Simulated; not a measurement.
# LiAl3 (Pm-3m): heat capacity C_V against temperature, fitted and tested on a withheld row

System: LiAl3 (Pm-3m), 1 Li and 3 Al in the cell. Cell as run: a = 4.000, b = 4.000, c = 4.000 Å, angles 90.0, 90.0, 90.0°, 4 atoms. From the study “Lattice dynamics of LiAl3 (Pm-3m)”.

Method: DFT PBEsol, scalar-relativistic, plane waves, PAW; PAW set soft_1. Settings shared by all rows: cutoff 420 eV, 12×12×12 k-mesh, 4×4×4 q-mesh, Methfessel-Paxton occupations, smearing width 0.2 eV, PAW set soft 1. These are harmonic frequencies at zero temperature: anharmonic shifts, linewidths and thermal expansion are left out.

Harmonic thermodynamic functions per atom, from the density of states. Interpolated from a 4×4×4 q mesh.

Results; the value marked ? is withheld:

| temperature (K) | heat capacity C_V (J/mol-atom/K) |
| --- | --- |
| 0 | 0.00 |
| 50 | 2.74 |
| 100 | 10.84 |
| 200 | 19.37 |
| 300 | 22.18 |
| 400 | 23.32 |
| 500 | 23.88 |
| 600 | 24.20 |
| 700 | 24.39 |
| 800 | 24.52 |
| 900 | 24.61 |
| 1000 | ? |

Fit the rows given and predict the heat capacity C_V at temperature = 1000 K.

**Law.** At high temperature the harmonic heat capacity approaches 3R as C_V = 3R (1 − Θ²/20T² + b/T⁴), a parabola in 1/T², with Θ the second-moment Debye temperature. Only rows above 0.85 × 3R are used. In symbols, C_V = c0 + c1 w + c2 w², w = 10⁴/T², with heat capacity C_V in J/mol-atom/K.

**Fit.** Least squares on 7 rows gives c0 = 24.9435, c1 = -27.4688 and c2 = 23.3986.

| temperature (K) | w | computed | fit | computed − fit |
| --- | --- | --- | --- | --- |
| 300 | 0.11111 | 22.18 | 22.180 | 0.000 |
| 400 | 0.0625 | 23.32 | 23.318 | 0.002 |
| 500 | 0.04 | 23.88 | 23.882 | -0.002 |
| 600 | 0.027778 | 24.20 | 24.199 | 0.001 |
| 700 | 0.020408 | 24.39 | 24.393 | -0.003 |
| 800 | 0.015625 | 24.52 | 24.520 | 0.000 |
| 900 | 0.012346 | 24.61 | 24.608 | 0.002 |

The intercept, 24.94, stands against 3R = 24.94 J/(mol K). From the linear term, Θ = √(−20 × 10⁴ c1 / c0) = 469 K.

**Prediction.** At temperature = 1000 K, w = 0.01, so the law predicts 24.671 J/mol-atom/K. The computed value is 24.67 J/mol-atom/K, within one unit of its last digit of the prediction. The row lies beyond the fitted rows, so this is an extrapolation. The miss is of the size of the rounding of the printed values.

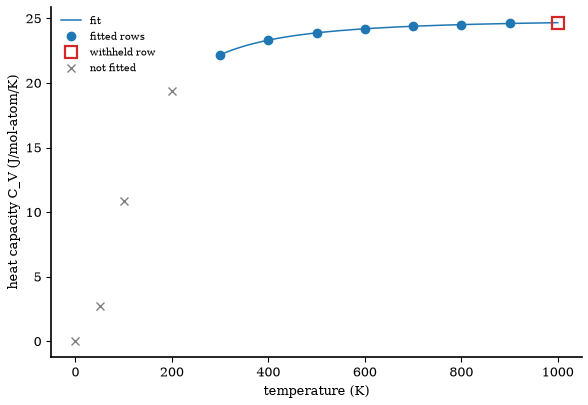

The rows, the fitted law and the withheld row.

Cost of the run (DFPT phonons, PBEsol, LiAl3, 4 atoms, k-mesh 12×12×12, cutoff 420 eV, q-mesh 4×4×4): 8.1 min of wall time on 4 threads of Arm Neoverse V1, shared host.

[Hosts, paths, dates, database ids (printed as entryN), source tags and the programs' standing remarks are cut or masked in the printed files.]
